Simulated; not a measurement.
## KLuS₂: molecular dynamics (part 1 of 2)

- system: KLuS₂ (R-3m, 4 atoms in the cell)
- method: DFT, r2SCAN, plane waves, PAW, no spin polarisation

The structure derives from an entry of the Crystallography Open Database. The geometry comes from this level: r2SCAN. It belongs to a series of runs on one base structure; here: NVT, Nosé–Hoover thermostat at 200 K.

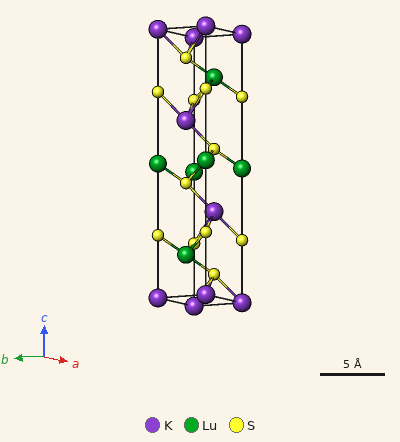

Fig. 1: The structure as given in the input (ball-and-stick view of the cell 3 times as large as that of the calculation, set on its symmetry axes, seen at an oblique angle). An atom can appear more than once, as a periodic image. Near neighbours in the periodic cell (some may lie outside the picture): K has 6 S at 3.17 Å; Lu has 6 S at 2.71 Å; S has 3 K at 3.17 Å and 3 Lu at 2.71 Å.

The input:
```yaml
crystal:
  lattice:
    - [1.9757148944, 1.1406795261, 7.2995236262]
    - [-1.9757148944, 1.1406795261, 7.2995236262]
    - [0.0, -2.2813590523, 7.2995236262]
  atoms:
    - { symbol: K, position: [0.0, 0.0, 0.0] }
    - { symbol: Lu, position: [0.5, 0.5, 0.5] }
    - { symbol: S, position: [0.2330958878, 0.2330958878, 0.2330958878] }
    - { symbol: S, position: [0.7669041122, 0.7669041122, 0.7669041122] }
kpoints:
  mp_grid: { grid: [4, 4, 4] }
hamiltonian:
  xc: r2scan
scf:
  occupations: { method: fermi_dirac, width: 0.02 }
md:
  ensemble: nvt_nose_hoover
  temperature: 200
  timestep: 1.5
  n_steps: 20
  initial_velocities: maxwell_boltzmann
  seed: 2660
```

Hardware: 4 threads of Arm Neoverse V1, 112 GiB of memory available, shared host.

Launched with:
```bash
dft run input.yaml --threads 4 --pin off --max-ram 3686MiB --backend cpu --events-out ev --progress --plain --runs-dir out
```

Output:
```
Warning: md: disabling space-group detection — thermal motion breaks the input geometry's symmetry, so no spatial operation reduces the k-mesh or symmetrises the density; time reversal is kept, so that k and −k are solved as one point where they differ and the mesh holds both, and exact exchange and, on two spinor components, a DFT+U term hold to it where the run has them: on two components no moment then forms, and a state that bears one, which a typed moment (crystal.atoms[].spin; refused beside efield: under a hybrid functional) reaches, can lie lower, under hf by electronvolts; crystal.symmetry.detect: false (a key that needs symmetry detection or time reversal refuses this as the deck is read) with time_reversal: false beside it drops time reversal too
basis.fft_grid_basis auto: the FFT boxes are laid along the combinations [[1, 0, -1], [0, 1, -1], [0, 0, 1]] of the cell's own vectors, 3.951, 3.951 and 7.648 Å long. The dense box has 30×30×60 points. Along the cell's own vectors, as sized, it would have 60×60×60, 4.00 times as many. Of the 12 symmetry operations that the crystal satisfies within crystal.symmetry.tolerance (time reversal apart; of a slab, those that keep its plane) the dense box along the cell's own vectors carries 12, and the one as laid loses 8 of those. basis.fft_grid_basis: typed keeps the cell's own vectors: state it where this run's energies or levels are differenced outside the engine with another run's, or held beside a run that keeps those vectors.
Engine: dft, aarch64-unknown-linux-gnu
Pseudopotentials: kind: paw
Pseudopotential: K, paw, valence charge 9, recommended cutoff 500 eV (meta_gga), K.paw
Pseudopotential: Lu, paw, valence charge 25, recommended cutoff 500 eV (meta_gga), Lu.paw
Pseudopotential: S, paw, valence charge 6, recommended cutoff 500 eV (meta_gga), S.paw
Functional definition: r2SCAN
  parameter k0 = 0.174
  parameter k1 = 0.065
  parameter a1 = 4.9479
  exchange = r2scan_x(k0 = k0, k1 = k1, a1 = a1)
  correlation = r2scan_c
Crystal: 4 atoms, lattice volume = 98.704 Å³
Basis set: ecut = 500 eV, 2499 PW (Γ), FFT grids on a1−a3, a2−a3, a3, exchange–correlation on 120×120×240 points (64 copies of the dense FFT grid, shifted against one another)
Bands: 28, of which v1, the nominal top of the filled ones, is band 23 counted from 1 (22 counted from 0)
Symmetry: 1 space group operations
k-points: 36 of 64 (time reversal used)
Non-local potential: K, projectors of the file, l = 0: 3, l = 1: 2, l = 2: 2
Non-local potential: Lu, projectors of the file, l = 0: 3, l = 1: 2, l = 2: 2, l = 3: 3
Non-local potential: S, projectors of the file, l = 0: 2, l = 1: 2, l = 2: 2
PAW form: soft (Blöchl's): semilocal exchange-correlation on the pseudo side does not see the compensation charge
PAW frozen core: K, regenerated for the run's functional (the file was generated under x = pbe(κ = 0.804, μ = 0.2195149727645171), c = pbe(β = 0.06672455060314922))
PAW frozen core: Lu, regenerated for the run's functional (the file was generated under x = pbe(κ = 0.804, μ = 0.2195149727645171), c = pbe(β = 0.06672455060314922))
PAW frozen core: S, regenerated for the run's functional (the file was generated under x = pbe(κ = 0.804, μ = 0.2195149727645171), c = pbe(β = 0.06672455060314922))
PAW one-centre angular grid: K, 302 points (default); XC on 160 Gauss nodes
PAW one-centre angular grid: Lu, 974 points (default); XC on 160 Gauss nodes
PAW one-centre angular grid: S, 302 points (default); XC on 160 Gauss nodes
Initial density: superposition of atomic densities (neutral atoms: chi_scale 0, normalization atom), corrected by the library's trained network
Initial wavefunctions: pseudopotential atomic-orbital guess
Functional: x = r2scan, c = r2scan; τ floored in thin density (d = 2e-4 eV/Å³)
SCF iter   1: F=—  HF=-18106.345992 eV  |F-HF|=—  |Δ(HF+E_count)|=         —  Δρ=6.20e-3  dr2=2.26e-2  dr2_τ=2.62e-2  ethr=1.77e-3  ⟨swp⟩=7.5  Hψ=4665  notcnv=0
preconditioner: auto → Resta (q_TF=auto, 2.402 Å⁻¹)  ε∞=5.2  [insulator: Δε(μ)=2.693 eV  Ē_g=10.964 eV  σ=0.020 eV  W_gap=1.00  n_scr=28 (ndim 8)  ℏωp=22.4 eV  f_vac=0.064  D(μ)=0.00/eV (n_scr^D=0)  ε∞_Penn≈5.2]
SCF iter   2: F=—  HF=-18106.374930 eV  |F-HF|=—  |Δ(HF+E_count)|=   2.89e-2  Δρ=4.31e-3  dr2=1.32e-2  dr2_τ=2.92e-3  ethr=4.91e-5  ⟨swp⟩=3.9  Hψ=2806  notcnv=0  defer=36
SCF iter   3: F=—  HF=-18106.364847 eV  |F-HF|=—  |Δ(HF+E_count)|=   1.01e-2  Δρ=2.43e-3  dr2=3.89e-3  dr2_τ=1.66e-4  ethr=2.87e-5  ⟨swp⟩=3.0  Hψ=2083  notcnv=0
automatic band count: iteration 3 solves 27 bands in place of 28: the levels show a gap, and the empty bands left out lie too high to hold charge; the band table lists the bands solved (type scf.n_extra_bands for more)
SCF iter   4: F=—  HF=-18106.364900 eV  |F-HF|=—  |Δ(HF+E_count)|=   5.36e-5  Δρ=3.85e-4  dr2=1.72e-4  dr2_τ=2.36e-5  ethr=8.45e-6  ⟨swp⟩=2.1  Hψ=2235  notcnv=0
SCF iter   5: F=—  HF=-18106.364907 eV  |F-HF|=—  |Δ(HF+E_count)|=   6.73e-6  Δρ=1.42e-4  dr2=1.71e-5  dr2_τ=8.01e-7  ethr=3.73e-7  ⟨swp⟩=2.0  Hψ=1341  notcnv=0
SCF iter   6: F=—  HF=-18106.364914 eV  |F-HF|=—  |Δ(HF+E_count)|=   7.27e-6  Δρ=2.18e-5  dr2=2.82e-7  dr2_τ=2.58e-8  ethr=3.71e-8  ⟨swp⟩=2.0  Hψ=1800  notcnv=0
SCF iter   7: F=—  HF=-18106.364914 eV  |F-HF|=—  |Δ(HF+E_count)|=   2.47e-7  Δρ=3.32e-6  dr2=1.41e-8  dr2_τ=2.56e-9  ethr=6.13e-10  ⟨swp⟩=2.0  Hψ=1764  notcnv=0
SCF iter   8: F=—  HF=-18106.364914 eV  |F-HF|=—  |Δ(HF+E_count)|=   1.21e-8  Δρ=1.38e-6  dr2=3.05e-9  dr2_τ=1.84e-10  ethr=8.70e-12  ⟨swp⟩=4.8  Hψ=3655  notcnv=0
SCF iter   9: F=-18106.364914 eV  HF=-18106.364914 eV  |F-HF|=1.02e-10  |Δ(HF+E_count)|=  4.73e-10  Δρ=2.81e-7  dr2=1.51e-10  dr2_τ=1.02e-11  ethr=6.63e-12  ⟨swp⟩=4.9  Hψ=3728  notcnv=0
SCF 1 converged in 9 iterations: F = -18106.364914 eV  dr2 = 1.51e-10
  greatest PAW one-centre occupation: 0.996 electrons in one spin orbital (limit 2), on the Lu atom at site 1 (counted from 0), in its partial waves of l = 0
md step     0: t =     0.00 fs  T =   200.0 K  F+E_penalty+E_count = -18106.36491404 eV  E_kin = 0.077556 eV  conserved = -18106.28735804 eV  (9 SCF iters)
Initial density: handed on by an earlier stage of this run
Initial wavefunctions: those handed on with the density
iter 1 solved again at ethr=4.22e-7 eV; its pass at ethr=3.10e-3 eV (dr2=1.94e-4 eV) is discarded
SCF iter   1: F=—  HF=-18106.364315 eV  |F-HF|=—  |Δ(HF+E_count)|=         —  Δρ=2.39e-4  dr2=7.81e-5  dr2_τ=9.30e-4  ethr=4.22e-7  ⟨swp⟩=2.5  Hψ=5659  notcnv=0
automatic band count: iteration 1 solves 27 bands in place of 28: the levels show a gap, and the empty bands left out lie too high to hold charge; the band table lists the bands solved (type scf.n_extra_bands for more)
preconditioner: auto → Resta (q_TF=auto, 2.402 Å⁻¹)  ε∞=5.6  [insulator: Δε(μ)=2.697 eV  Ē_g=10.452 eV  σ=0.020 eV  W_gap=1.00  n_scr=28 (ndim 8)  ℏωp=22.4 eV  f_vac=0.066  D(μ)=0.00/eV (n_scr^D=0)  ε∞_Penn≈5.6]
SCF iter   2: F=—  HF=-18106.364523 eV  |F-HF|=—  |Δ(HF+E_count)|=   2.08e-4  Δρ=1.42e-4  dr2=2.90e-5  dr2_τ=6.01e-7  ethr=1.70e-7  ⟨swp⟩=2.0  Hψ=1927  notcnv=0
SCF iter   3: F=—  HF=-18106.364517 eV  |F-HF|=—  |Δ(HF+E_count)|=   6.08e-6  Δρ=4.55e-5  dr2=1.34e-6  dr2_τ=3.16e-7  ethr=6.30e-8  ⟨swp⟩=2.0  Hψ=1620  notcnv=0
SCF iter   4: F=—  HF=-18106.364519 eV  |F-HF|=—  |Δ(HF+E_count)|=   2.13e-6  Δρ=2.28e-5  dr2=3.42e-7  dr2_τ=3.52e-8  ethr=2.92e-9  ⟨swp⟩=2.0  Hψ=1800  notcnv=0
SCF iter   5: F=—  HF=-18106.364519 eV  |F-HF|=—  |Δ(HF+E_count)|=   1.61e-7  Δρ=1.24e-5  dr2=1.16e-7  dr2_τ=1.43e-8  ethr=7.44e-10  ⟨swp⟩=2.0  Hψ=1800  notcnv=0
SCF iter   6: F=—  HF=-18106.364519 eV  |F-HF|=—  |Δ(HF+E_count)|=   1.02e-8  Δρ=5.19e-6  dr2=2.27e-8  dr2_τ=1.06e-9  ethr=2.51e-10  ⟨swp⟩=2.0  Hψ=1797  notcnv=0
SCF iter   7: F=-18106.364519 eV  HF=-18106.364519 eV  |F-HF|=1.86e-10  |Δ(HF+E_count)|=   2.88e-9  Δρ=1.42e-6  dr2=1.51e-9  dr2_τ=1.02e-10  ethr=8.70e-12  ⟨swp⟩=4.0  Hψ=4599  notcnv=0
SCF 2 converged in 7 iterations: F = -18106.364519 eV  dr2 = 1.51e-9
md step     1: t =     1.50 fs  T =   199.0 K  F+E_penalty+E_count = -18106.36451939 eV  E_kin = 0.077162 eV  conserved = -18106.28735766 eV  (7 SCF iters)
[... from here on the SCF iterations and repeated set-up lines of each step are left out, up to the last step ...]
SCF 3 converged in 7 iterations: F = -18106.363411 eV  dr2 = 1.96e-9
md step     2: t =     3.00 fs  T =   196.1 K  F+E_penalty+E_count = -18106.36341117 eV  E_kin = 0.076055 eV  conserved = -18106.28735602 eV  (7 SCF iters)
SCF 4 converged in 7 iterations: F = -18106.361612 eV  dr2 = 1.87e-9
md step     3: t =     4.50 fs  T =   191.5 K  F+E_penalty+E_count = -18106.36161183 eV  E_kin = 0.074260 eV  conserved = -18106.28735332 eV  (7 SCF iters)
SCF 5 converged in 7 iterations: F = -18106.359160 eV  dr2 = 1.71e-9
md step     4: t =     6.00 fs  T =   185.2 K  F+E_penalty+E_count = -18106.35916031 eV  E_kin = 0.071814 eV  conserved = -18106.28734964 eV  (7 SCF iters)
SCF 6 converged in 2 iterations: F = -18106.356111 eV  dr2 = 4.29e-10
md step     5: t =     7.50 fs  T =   177.4 K  F+E_penalty+E_count = -18106.35611127 eV  E_kin = 0.068774 eV  conserved = -18106.28734521 eV  (2 SCF iters)
SCF 7 converged in 2 iterations: F = -18106.352534 eV  dr2 = 2.19e-9
md step     6: t =     9.00 fs  T =   168.2 K  F+E_penalty+E_count = -18106.35253389 eV  E_kin = 0.065210 eV  conserved = -18106.28734015 eV  (2 SCF iters)
SCF 8 converged in 3 iterations: F = -18106.348510 eV  dr2 = 1.33e-10
md step     7: t =    10.50 fs  T =   157.8 K  F+E_penalty+E_count = -18106.34851020 eV  E_kin = 0.061204 eV  conserved = -18106.28733440 eV  (3 SCF iters)
SCF 9 converged in 2 iterations: F = -18106.344133 eV  dr2 = 1.51e-10
md step     8: t =    12.00 fs  T =   146.6 K  F+E_penalty+E_count = -18106.34413308 eV  E_kin = 0.056850 eV  conserved = -18106.28732807 eV  (2 SCF iters)
SCF 10 converged in 2 iterations: F = -18106.339504 eV  dr2 = 1.54e-10
md step     9: t =    13.50 fs  T =   134.7 K  F+E_penalty+E_count = -18106.33950403 eV  E_kin = 0.052249 eV  conserved = -18106.28732133 eV  (2 SCF iters)
SCF 11 converged in 7 iterations: F = -18106.334731 eV  dr2 = 7.20e-10
md step    10: t =    15.00 fs  T =   122.5 K  F+E_penalty+E_count = -18106.33473066 eV  E_kin = 0.047511 eV  conserved = -18106.28731433 eV  (7 SCF iters)
SCF 12 converged in 2 iterations: F = -18106.329924 eV  dr2 = 1.37e-9
md step    11: t =    16.50 fs  T =   110.2 K  F+E_penalty+E_count = -18106.32992402 eV  E_kin = 0.042744 eV  conserved = -18106.28730727 eV  (2 SCF iters)
SCF 13 converged in 2 iterations: F = -18106.325196 eV  dr2 = 2.71e-9
md step    12: t =    18.00 fs  T =    98.1 K  F+E_penalty+E_count = -18106.32519576 eV  E_kin = 0.038060 eV  conserved = -18106.28730037 eV  (2 SCF iters)
SCF 14 converged in 2 iterations: F = -18106.320655 eV  dr2 = 2.55e-9
md step    13: t =    19.50 fs  T =    86.6 K  F+E_penalty+E_count = -18106.32065529 eV  E_kin = 0.033568 eV  conserved = -18106.28729376 eV  (2 SCF iters)
SCF 15 converged in 2 iterations: F = -18106.316407 eV  dr2 = 1.96e-9
md step    14: t =    21.00 fs  T =    75.7 K  F+E_penalty+E_count = -18106.31640685 eV  E_kin = 0.029370 eV  conserved = -18106.28728768 eV  (2 SCF iters)
SCF 16 converged in 2 iterations: F = -18106.312547 eV  dr2 = 3.19e-9
md step    15: t =    22.50 fs  T =    65.9 K  F+E_penalty+E_count = -18106.31254689 eV  E_kin = 0.025562 eV  conserved = -18106.28728229 eV  (2 SCF iters)
SCF 17 converged in 3 iterations: F = -18106.309161 eV  dr2 = 2.00e-10
md step    16: t =    24.00 fs  T =    57.3 K  F+E_penalty+E_count = -18106.30916150 eV  E_kin = 0.022229 eV  conserved = -18106.28727770 eV  (3 SCF iters)
SCF 18 converged in 2 iterations: F = -18106.306324 eV  dr2 = 9.02e-10
md step    17: t =    25.50 fs  T =    50.1 K  F+E_penalty+E_count = -18106.30632413 eV  E_kin = 0.019445 eV  conserved = -18106.28727401 eV  (2 SCF iters)
SCF 19 converged in 2 iterations: F = -18106.304094 eV  dr2 = 1.43e-9
md step    18: t =    27.00 fs  T =    44.5 K  F+E_penalty+E_count = -18106.30409370 eV  E_kin = 0.017266 eV  conserved = -18106.28727133 eV  (2 SCF iters)
SCF 20 converged in 2 iterations: F = -18106.302513 eV  dr2 = 7.74e-10
md step    19: t =    28.50 fs  T =    40.6 K  F+E_penalty+E_count = -18106.30251296 eV  E_kin = 0.015737 eV  conserved = -18106.28726974 eV  (2 SCF iters)
iter 1 solved again at ethr=1.05e-7 eV; its pass at ethr=3.10e-3 eV (dr2=4.81e-5 eV) is discarded
SCF iter   1: F=—  HF=-18106.301436 eV  |F-HF|=—  |Δ(HF+E_count)|=         —  Δρ=1.13e-4  dr2=1.30e-5  dr2_τ=4.73e-4  ethr=1.05e-7  ⟨swp⟩=2.0  Hψ=5605  notcnv=0
automatic band count: iteration 1 solves 27 bands in place of 28: the levels show a gap, and the empty bands left out lie too high to hold charge; the band table lists the bands solved (type scf.n_extra_bands for more)
preconditioner: auto → Resta (q_TF=auto, 2.402 Å⁻¹)  ε∞=5.6  [insulator: Δε(μ)=2.756 eV  Ē_g=10.424 eV  σ=0.020 eV  W_gap=1.00  n_scr=28 (ndim 8)  ℏωp=22.4 eV  f_vac=0.071  D(μ)=0.00/eV (n_scr^D=0)  ε∞_Penn≈5.6]
SCF iter   2: F=—  HF=-18106.301608 eV  |F-HF|=—  |Δ(HF+E_count)|=   1.71e-4  Δρ=7.25e-5  dr2=5.33e-6  dr2_τ=1.77e-7  ethr=2.84e-8  ⟨swp⟩=2.0  Hψ=1918  notcnv=0
SCF iter   3: F=—  HF=-18106.301606 eV  |F-HF|=—  |Δ(HF+E_count)|=   1.82e-6  Δρ=2.96e-5  dr2=4.67e-7  dr2_τ=1.69e-7  ethr=1.16e-8  ⟨swp⟩=2.0  Hψ=1624  notcnv=0
SCF iter   4: F=—  HF=-18106.301607 eV  |F-HF|=—  |Δ(HF+E_count)|=   1.35e-6  Δρ=1.15e-5  dr2=7.62e-8  dr2_τ=8.82e-9  ethr=1.02e-9  ⟨swp⟩=2.0  Hψ=1752  notcnv=0
SCF iter   5: F=—  HF=-18106.301607 eV  |F-HF|=—  |Δ(HF+E_count)|=   1.06e-7  Δρ=3.79e-6  dr2=9.78e-9  dr2_τ=1.31e-9  ethr=1.66e-10  ⟨swp⟩=2.0  Hψ=1764  notcnv=0
SCF iter   6: F=-18106.301607 eV  HF=-18106.301607 eV  |F-HF|=1.44e-9  |Δ(HF+E_count)|=   1.44e-8  Δρ=2.03e-6  dr2=2.07e-9  dr2_τ=2.19e-10  ethr=8.70e-12  ⟨swp⟩=5.0  Hψ=4391  notcnv=0
SCF 21 converged in 6 iterations: F = -18106.301607 eV  dr2 = 2.07e-9
md step    20: t =    30.00 fs  T =    38.4 K  F+E_penalty+E_count = -18106.30160735 eV  E_kin = 0.014885 eV  conserved = -18106.28726925 eV  (6 SCF iters)
iter 1 solved again at ethr=4.50e-12 eV; its pass at ethr=3.10e-3 eV (dr2=2.07e-9 eV) is discarded
SCF iter   1: F=—  HF=-18106.301607 eV  |F-HF|=—  |Δ(HF+E_count)|=         —  Δρ=2.03e-6  dr2=2.07e-9  dr2_τ=2.19e-10  ethr=4.50e-12  ⟨swp⟩=2.1  Hψ=5077  notcnv=0
preconditioner: auto → Resta (q_TF=auto, 2.402 Å⁻¹)  ε∞=5.3  [insulator: Δε(μ)=2.756 eV  Ē_g=10.752 eV  σ=0.020 eV  W_gap=1.00  n_scr=28 (ndim 8)  ℏωp=22.4 eV  f_vac=0.071  D(μ)=0.00/eV (n_scr^D=0)  ε∞_Penn≈5.3]
SCF iter   2: F=-18106.301607 eV  HF=-18106.301607 eV  |F-HF|=7.13e-10  |Δ(HF+E_count)|=   1.27e-9  Δρ=1.23e-6  dr2=8.81e-10  dr2_τ=9.69e-11  ethr=4.49e-12  ⟨swp⟩=4.6  Hψ=3698  notcnv=0
SCF 22 converged in 2 iterations: F = -18106.301607 eV  dr2 = 8.81e-10
```

Run time: the r2SCAN dynamics run behind this (4 atoms in its input) took 92 s (wall time) on 4 threads of Arm Neoverse V1. The machine was shared with other jobs. The program was a development build.
